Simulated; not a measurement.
# Optical spectrum of FeH2SO (model structure), level by level, part 2 of 2

Settings are changed, step by step, from a base run on FeH2SO (model structure). The structure is a model built here, which may or may not match a known phase.

DFT, PBE+U, plane-wave PAW, default files, scalar-relativistic, independent-particle optical response without local fields.

So far. Step 4 (Biaxial strain, x -2.0 %, y -2.0 %): The static polarisability goes from 1.09 to 1.10 Å, the least direct gap goes from 2.81 to 2.72 eV, the onset goes from 4.04 to 4.03 eV and the strongest peak goes from 10.6 to 10.7 eV, at about the same cost. Step 5 (Spin-orbit coupling): The static polarisability stays at 1.09 Å and the least direct gap stays at 2.81 eV, at 5.5 times the base run's time.

## Step 6: A changed input

In this try the input is made faulty on purpose, to show what that does.

This step: DFT, PBE+U, plane-wave PAW, default files, scalar-relativistic, independent-particle optical response without local fields.

The input, input.yaml:

```yaml
crystal:
  lattice:
    - [3.5329770802, -0.7648375477, 0.0]
    - [1.1147348591, 3.8712205316, 0.0]
    - [0.0, 0.0, 32.5561320781]
  atoms:
    - { symbol: Fe, position: [0.1144060241, 0.530721124, 0.3022003295], spin: 3.0 }
    - { symbol: S, position: [0.0554769945, 0.0309075787, 0.3434832755] }
    - { symbol: O, position: [0.6100189193, 0.531030353, 0.2723952821] }
    - { symbol: H, position: [0.3917767581, 1.0121850224, 0.3623329881] }
    - { symbol: H, position: [0.6216125841, 0.3568672019, 0.2517499424] }
  periodic: [true, true, false]
magnetization:
  spin_polarized: true
kpoints:
  mp_grid: { grid: [7, 7, 1] }
scf:
  occupations: { method: gaussian, width: 0.02 }
  max_iter: 60
hamiltonian:
  xc: pbe
  pseudopotentials: { kind: paw }
  hubbard: [{ species: Fe, l: d, u_eff: 5.3 }]
output:
  optics:
    e_range: [0, 15]
    de: 0.05
    sigma: 3.0
    nscf_kmesh: { grid: [10, 10, 1] }
    bands: { spectra_wanted_up_to: 15 }
```

Run with:

```console
$ dft run input.yaml --threads 4 --pin off --max-ram 8192MiB --backend cpu --events-out ev --progress --plain --runs-dir out
```

Numbers of over 12 decimals in the logs are rounded to 6 here.

The log of the run:

```text
[...]
Crystal: 5 atoms, lattice volume = 473.025 Å³
Basis set: ecut = 420 eV, 9233 PW (Γ)
Bands: 22, of which v1, the nominal top of the filled ones, is band 15 counted from 1 (14 counted from 0)
Symmetry: 1 space group operations
[...]
k-points: 25 of 49 (time reversal used)
[...]
Starting moments: Σ|m| = 3 μB on 1 of 5 sites
[...]
SCF iter   1: F=—  HF=-5980.183869 eV  |F-HF|=—  |Δ(HF+E_count)|=         —  Δρ=2.64e-2 (↑2.64e-2 ↓2.52e-2)  dr2=7.11e0  dr2_m=1.34e0  M=4.000 μB ∫|m|=4.010 μB  β_m=1.00  ethr=3.10e-3  ⟨swp⟩=12.7  Hψ=8423  notcnv=0
[...]
SCF iter  50: F=-5980.508676 eV  HF=-5980.508676 eV  |F-HF|=6.55e-11  |Δ(HF+E_count)|=  2.46e-11  Δρ=3.14e-8 (↑1.86e-8 ↓3.14e-8)  dr2=5.31e-12  dr2_m=1.20e-12  M=4.000 μB ∫|m|=4.021 μB  ethr=1.00e-12  ⟨swp⟩=15.0  Hψ=6917  notcnv=0
SCF 1 converged in 50 iterations: F = -5980.508676 eV  dr2 = 5.31e-12
[...]
NSCF: frozen V_eff on 52 k-points
output.optics: what the bands over the 183 summed would add to eps1, eps2 and the energy-loss function is held between a lower and an upper bound (4 Lanczos steps). eps1, eps2 and their loss function (loss_summed_bands) are given on every row as the summed bands alone make them. Along an axis, on a row where the two bounds hold the loss function to about 1 % of the greater of itself and 0.5 % of |1/eps|, its cell (loss_completed) is given, with the completed eps1 and eps2 that it is formed of (a cell that is left empty reads nan in the table and null in the record). The two bounds hold it so along every axis on all 301 rows up to 15.000 eV. [rest of the remark cut]
SCF converged after 50 iterations
Magnetization: 4.0000 μB (17.0000 up, 13.0000 down)
Absolute magnetization: 4.0212 μB (∫|ρ↑−ρ↓|, with the PAW one-centre terms)
[...]
Per-site moments (μB) at R_I (Å): [(3.357446, 0.840479), (0.00790348, 0.560728), (0.025433, 0.400325), (0.0036791, 0.560728), (0.00285185, 0.400325)]
Free energy (F): -5980.508676 eV
[...]
Internal energy: -5980.508676 eV  (E = F + TS)
E sigma→0 (E₀):  -5980.508676 eV
Fermi energy:    -4.051198 eV
[...]
--- Band table (eV; the first three rows and the last of 50) ---
  k-point 0 ↑: bands = [... 11 lower, -9.3078, -8.5394, -7.2513, -6.7870, -5.7466, -5.4648, -2.6503, -1.0157, ... 3 higher]
  k-point 1 ↑: bands = [... 11 lower, -9.3303, -8.5628, -7.3273, -6.8242, -5.9875, -5.6183, -2.3985, -0.7462, ... 3 higher]
  k-point 2 ↑: bands = [... 11 lower, -9.3597, -8.6884, -7.6113, -6.9000, -6.4342, -5.6697, -1.8076, -0.3231, ... 3 higher]
  k-point 24 ↓: bands = [... 11 lower, -6.7097, -5.9720, -1.7981, -1.5921, -1.4454, -0.7751, -0.1967, 0.7891, ... 3 higher]
  the weakly bound empty levels are not read free of the cell's end (hubbard_term)
Occupation matrices written to <dir>
```

Run time: 5 min. Hardware: 4 threads of Intel Xeon 6975P-C (Granite Rapids), shared host; peak memory 5.5 GiB; 18 min of CPU time.

The column dr2 measures how far the density is from self-consistency, as an energy; F and HF (Harris–Foulkes) agree once it is small.

The run finished. A setting was moved off its sound value on purpose, so it serves as a test and not as the result.

The fault put into the input: lines several electronvolts wide (output.optics.sigma = 3.0).

The base run's input doesn't have this fault.

The static polarisability goes from 1.09 to 1.22 Å, the least direct gap stays at 2.81 eV and the strongest peak, at 10.6 eV before, now lies at 9.94 eV, at 1.7 times the base run's time. The lines are 3 eV wide here and 0.1 eV there, which moves peaks by itself.

The absorbance of the free sheet, E ∥ x has structure finer than the step of the table below, so its rows give means over 1 eV, whole bins alone (the curve runs from 0 to 15 eV). Peaks (eV: height): sound run 6.2: 6.80, 7.7: 8.04, 9.2: 8.44, 10.6: 9.69; this run 9.9: 7.28.

The runs together, line E ∥ x. Table of absorbance of the free sheet, E ∥ x by photon energy; means over each step:

```csv
photon energy (eV),sound run (%),this run (%)
1,0,0.0543
2,0,0.254
3,0.181,0.718
4,0.860,1.55
5,2.91,2.73
6,6.12,4.09
7,6.26,5.38
8,6.86,6.41
9,7.24,7.05
10,8.61,7.25
11,8.70,6.99
12,5.81,6.32
13,3.87,5.39
14,3.26,4.44
```

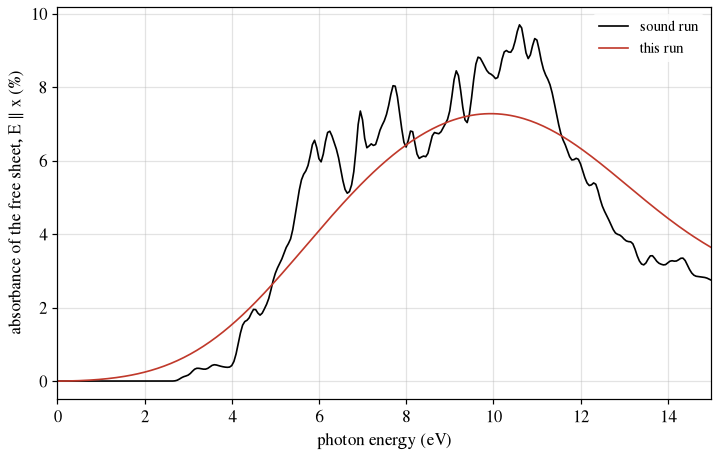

Absorbance of the free sheet, E ∥ x, plotted against photon energy.

## Step 7: Sum at the mesh points, 10×9×1

Without k·p interpolation the sum runs over the mesh points alone, as most programs do it; it is cheaper and noisier.

Edit input.yaml of step 6 so:

```diff
@@ -18,3 +18,2 @@
   occupations: { method: gaussian, width: 0.02 }
-  max_iter: 60
 hamiltonian:
@@ -27,4 +26,5 @@
     de: 0.05
-    sigma: 3.0
-    nscf_kmesh: { grid: [10, 10, 1] }
+    sigma: 0.1
+    nscf_kmesh: { grid: [10, 9, 1] }
+    kdotp_interpolation: "off"
     bands: { spectra_wanted_up_to: 15 }
```

The log of the run:

```text
[...]
Crystal: 5 atoms, lattice volume = 473.025 Å³
Basis set: ecut = 420 eV, 9233 PW (Γ)
Bands: 22, of which v1, the nominal top of the filled ones, is band 15 counted from 1 (14 counted from 0)
[...]
k-points: 25 of 49 (time reversal used)
[...]
SCF 1 converged in 50 iterations: F = -5980.508676 eV  dr2 = 5.31e-12
[...]
SCF converged after 50 iterations
Magnetization: 4.0000 μB (17.0000 up, 13.0000 down)
[...]
Free energy (F): -5980.508676 eV
[...]
Fermi energy:    -4.051198 eV
[...]
(head of the table of spectra)
# eps_inf(xx yy zz) = 1.419486 1.423737 1.362237
# eps_inf_bands = all
# eps_inf_summed_bands(xx yy zz) = 1.405224 1.409607 1.347871
# eps_inf_completed(xx yy zz) = 1.419486 1.423737 1.362237
# k_sum = mesh_points (output.optics.kdotp_interpolation: off)
# eps_inf_relative_error = 0.0023
# f_sum_n_eff(xx yy zz) = 14.188271 14.027384 13.955668 of n_electrons = 30.000000
# f_sum_n_eff_momentum_only(xx yy zz) = 13.414470 13.342236 13.352538
# n_bands = 91
# n_bands_set_by = photon_energy
# valid_up_to_ev = 20.113296
# evaluated_top_ev = 111.350000
# all_electron_strengths = true
# band_completion = completed
# lanczos_steps = 7
# wanted_up_to_ev = 15.000000
```

Elapsed: 92 s, on 4 threads; peak memory 3.3 GiB.

This step gave:

```
magnetization                : 4.000 μB
absolute magnetization       : 4.021 μB
site moments                 : 3.357, 0.007903, 0.02543, 0.003679, 0.002852 μB
least direct gap on the mesh : 2.815 eV
bands summed                 : 91
spectra valid up to          : 20.11 eV
electrons in the f-sum       : 14.19
```

The sum runs over mesh points 0.17 Å⁻¹ apart with no interpolation, so peaks are partly noise of the mesh and static values carry its error.

The absorbance of the free sheet, E ∥ x has structure finer than the step of the table below, so its rows give means over 0.5 eV, whole bins alone (the curve runs from 0 to 15 eV). Peaks (eV: height): base run 6.25: 6.80, 7.70: 8.04, 9.15: 8.44, 10.60: 9.69; sum at the mesh points, 10×9×1 6.15: 7.54, 6.95: 7.85, 7.75: 7.82, 8.90: 8.44, 9.65: 9.16, 10.55: 10.0, 10.95: 9.57.

The runs together, line E ∥ x. Table of absorbance of the free sheet, E ∥ x by photon energy; means over each step:

```csv
photon energy (eV),base run (%),"sum at the mesh points, 10×9×1 (%)"
2.0,0,0
2.5,0.00196,0.00475
3.0,0.190,0.181
3.5,0.382,0.379
4.0,0.651,0.638
4.5,1.80,1.82
5.0,2.84,2.95
5.5,4.78,4.58
6.0,6.33,6.42
6.5,5.83,5.82
7.0,6.51,6.55
7.5,7.17,7.05
8.0,6.85,6.85
8.5,6.36,6.26
9.0,7.52,7.64
9.5,7.93,8.14
10.0,8.46,8.09
10.5,9.22,9.31
11.0,8.85,9.06
11.5,7.08,6.97
12.0,5.77,5.79
12.5,4.81,4.81
13.0,3.88,3.86
13.5,3.31,3.29
14.0,3.23,3.24
14.5,3.07,3.09
```

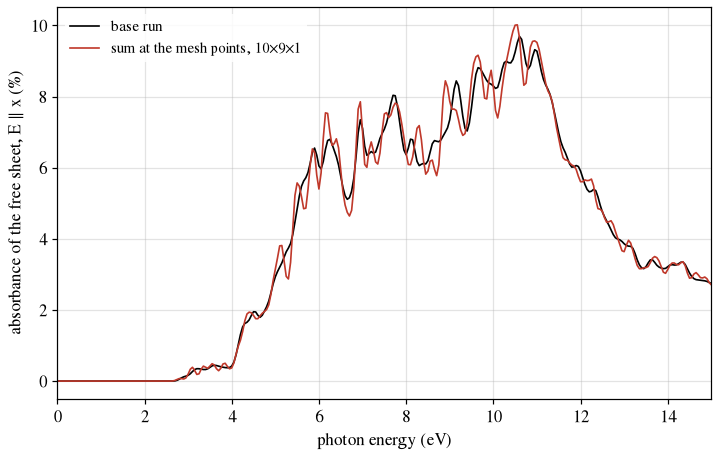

Absorbance of the free sheet, E ∥ x against photon energy.

The static polarisability stays at 1.09 Å and the least direct gap stays at 2.81 eV, in 53 % of the base run's time.

## Step 8: Line width, 0.2 eV

The broadening is typed; it stands in for lifetimes and for the finite mesh, and it sets peak heights.

Edit input.yaml of step 7 so:

```diff
@@ -26,5 +26,4 @@
     de: 0.05
-    sigma: 0.1
-    nscf_kmesh: { grid: [10, 9, 1] }
-    kdotp_interpolation: "off"
+    sigma: 0.2
+    nscf_kmesh: { grid: [10, 10, 1] }
     bands: { spectra_wanted_up_to: 15 }
```

The log of the run:

```text
[...]
Crystal: 5 atoms, lattice volume = 473.025 Å³
Basis set: ecut = 420 eV, 9233 PW (Γ)
Bands: 22, of which v1, the nominal top of the filled ones, is band 15 counted from 1 (14 counted from 0)
[...]
k-points: 25 of 49 (time reversal used)
[...]
SCF 1 converged in 50 iterations: F = -5980.508676 eV  dr2 = 5.31e-12
[...]
SCF converged after 50 iterations
Magnetization: 4.0000 μB (17.0000 up, 13.0000 down)
[...]
Free energy (F): -5980.508676 eV
[...]
Fermi energy:    -4.051198 eV
[...]
(head of the table of spectra)
# eps_inf(xx yy zz) = 1.419540 1.423758 1.362337
# eps_inf_bands = all
# eps_inf_summed_bands(xx yy zz) = 1.405855 1.410136 1.348523
# eps_inf_completed(xx yy zz) = 1.419540 1.423758 1.362337
# k_sum = mesh_cells
# eps2_relative_error = 0.0080
# eps_inf_relative_error = 0.0049
# f_sum_n_eff(xx yy zz) = 14.324972 14.148381 14.085653 of n_electrons = 30.000000
# f_sum_n_eff_momentum_only(xx yy zz) = 13.538385 13.447261 13.458392
# n_bands = 94
# n_bands_set_by = photon_energy
# valid_up_to_ev = 20.148556
# evaluated_top_ev = 112.650000
# all_electron_strengths = true
# band_completion = completed
# lanczos_steps = 7
# wanted_up_to_ev = 15.000000
# change_inside_cells = 0.0003 (estimated)
```

Run time: 2.7 min. Hardware: 4 threads; peak memory 3.6 GiB.

Numbers from this step:

```
onset (0.5 % absorbance, or the direct gap if higher) : 3.954 eV
strongest absorbance peak                             : 10.60 eV
peak absorbance                                       : 9.317 %
bands summed                                          : 94
spectra valid up to                                   : 20.15 eV
program's estimate of the k-sum error in Im epsilon   : 0.8 %
electrons in the f-sum                                : 14.32
```

The absorbance of the free sheet, E ∥ x has structure finer than the step of the table below, so its rows give means over 1 eV, whole bins alone (the curve runs from 0 to 15 eV). Peaks (eV: height): base run 6.2: 6.80, 7.7: 8.04, 9.2: 8.44, 10.6: 9.69; line width, 0.2 eV 7.7: 7.60, 10.6: 9.32.

The runs together, line E ∥ x. Table of absorbance of the free sheet, E ∥ x by photon energy; means over each step:

```csv
photon energy (eV),base run (%),"line width, 0.2 eV (%)"
2,0,9.3e-5
3,0.181,0.184
4,0.860,0.861
5,2.91,2.95
6,6.12,6.03
7,6.26,6.32
8,6.86,6.86
9,7.24,7.28
10,8.61,8.58
11,8.70,8.64
12,5.81,5.83
13,3.87,3.91
14,3.26,3.24
```

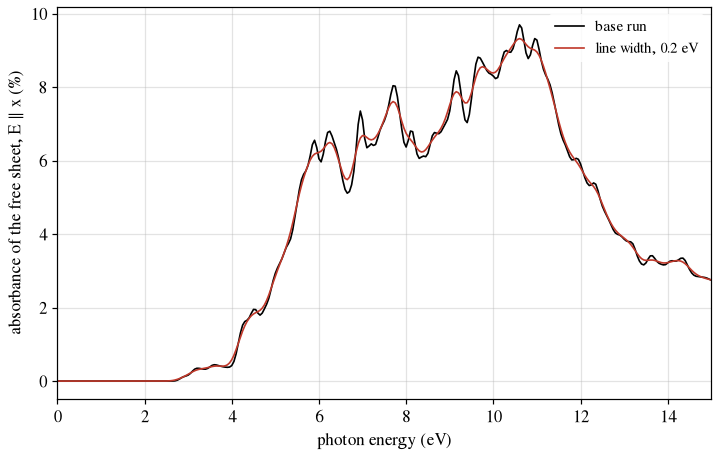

Absorbance of the free sheet, E ∥ x against photon energy.

The static polarisability stays at 1.09 Å, the least direct gap stays at 2.81 eV, the onset goes from 4.04 to 3.95 eV and the strongest peak stays at 10.6 eV, at about the same cost.

## Step 9: The ladder

Missteps, static runs and runs along another axis are left out of this table.

Times are for 4 threads of Intel Xeon 6975P-C (Granite Rapids), shared host. The series side by side:

```csv
no.,run,static polarisability along x (Å),least direct gap on the mesh (eV),time,memory (GiB)
1,spectrum,1.087,2.815,2.9 min,3.7
2,"biaxial strain, x -2.0 %, y -2.0 %",1.104,2.715,2.8 min,3.6
3,spin-orbit coupling (k not converged),1.087,2.813,16 min,7.2
4,"sum at the mesh points, 10×9×1 (k not converged)",1.087,2.815,92 s,3.3
5,"line width, 0.2 eV",1.087,2.815,2.7 min,3.6
```

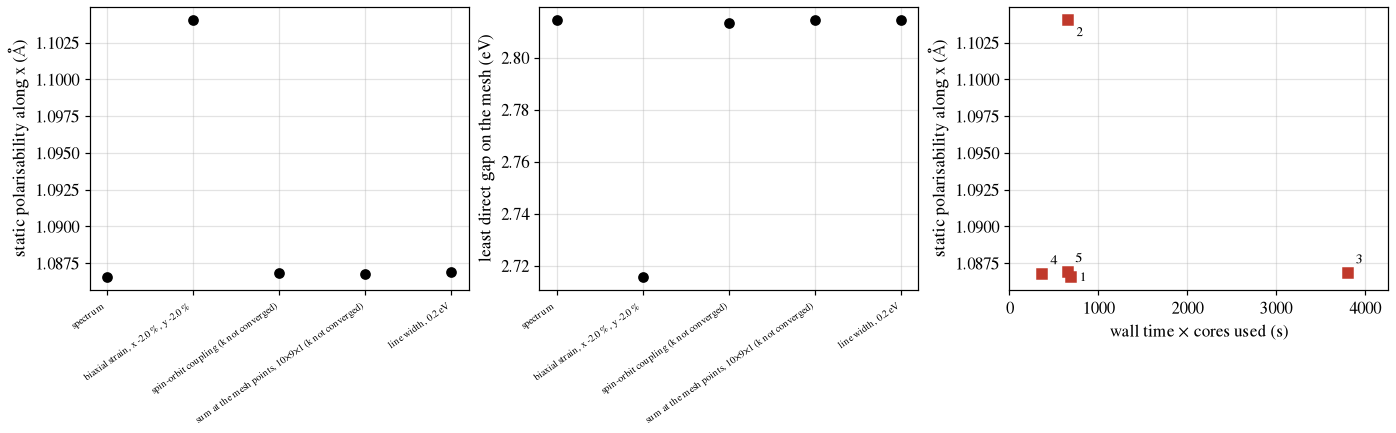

The series as plots; the last panel sets the first result against cost, with the runs numbered as in the table.

## Step 10: Outcome

```yaml
static_polarisability_along_x: 1.09 Å
onset_0p5_absorbance_or_the_direct_gap_if_higher: 4.04 eV
strongest_absorbance_peak: 10.6 eV
peak_absorbance: 9.70 %
```

In words: The static polarisability, missteps apart, moves most in “biaxial strain, x -2.0 %, y -2.0 %” (+2 %). It changes by under 1 % in “line width, 0.2 eV”, “spin-orbit coupling” and “sum at the mesh points, 10×9×1”. The absorbance passes 0.5 % only at 4.04 eV, 1.22 eV above the least direct gap: the lowest transitions are weak or forbidden for this polarisation, or few states take part. Across the runs of step 9 the static polarisability along x runs from 1.087 Å (spectrum) to 1.104 Å (biaxial strain, x -2.0 %, y -2.0 %), while the wall time spans a factor of 10. Excitons and phonon-assisted transitions are missing, and so are local fields. In the base run ε includes the program's bounded estimate of what the bands above those summed add. The magnetic state comes from one start and need not be the lowest. In the base run the cell is 32.6 Å high, and the in-plane polarisability is (ε − 1) times that height over 4π; a run in another cell uses its own height.

[Logs are printed without paths, hosts, clocks, repeated set-up lines and the standing remarks that a program may print on its own settings, such as how far it seeks lower states.]

[Hosts, paths, dates, database ids (printed as entryN), source tags and the programs' standing remarks are cut or masked in the printed files.]
